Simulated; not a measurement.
# Energy cuts through the bands of monolayer PbO

A single sheet of PbO, cut from the crystal (space group Pca2₁), with relaxed atoms (a = 4.713 Å and b = 5.384 Å in the plane). On the left, the states along lines of the zone; on the right, cuts at fixed wave vector, each scaled to its own maximum. Computed with PBEsol (a plane-wave cutoff of 420 eV and 6 × 6 × 1 k-points). Zero is the highest filled state on the path.

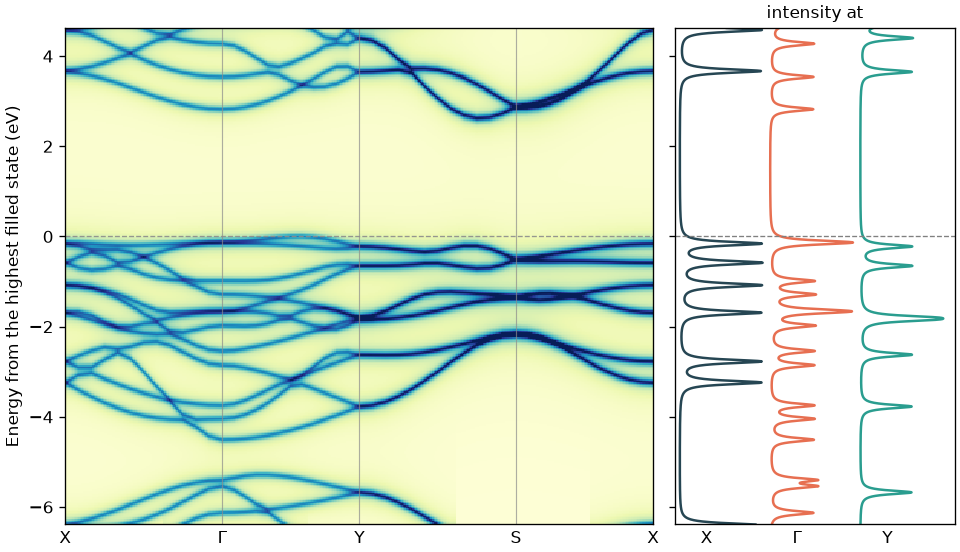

## Read from the plot

1. At which energies does the curve at X peak, counting down from zero?
2. Is this a metal or does it have a gap?

## Answers

1. At −0.16, −0.58, −1.08 and −1.69 eV (and deeper ones).
2. The highest filled state on the path lies between Y and Γ, about 42 % of the way from Y, the lowest empty one between S and Y, about 25 % of the way from S: an indirect gap of 2.62 eV, with 2.83 eV for the smallest vertical step, between S and Y, about 25 % of the way from S.

For this picture levels are drawn 100 meV wide (full width at half height), and joined by number between the computed points, so a crossing can look like a narrow gap; dark means much weight. No photoemission matrix elements are included. Photoemission itself sees only the part below zero. Whether PbO takes this crystal structure at room conditions isn't tested here. Gaps from this functional are too small as a rule. Spin–orbit coupling is left out; a second run with it takes the gap on the mesh from 2.71 to 2.54 eV.

Run time: 46 s on 4 threads of Arm Neoverse V1, shared host (SCF, states at listed k-points, fields at the nuclei and DOS, PBEsol, PbO, 8 atoms, k-mesh 6×6×1, cutoff 420 eV).
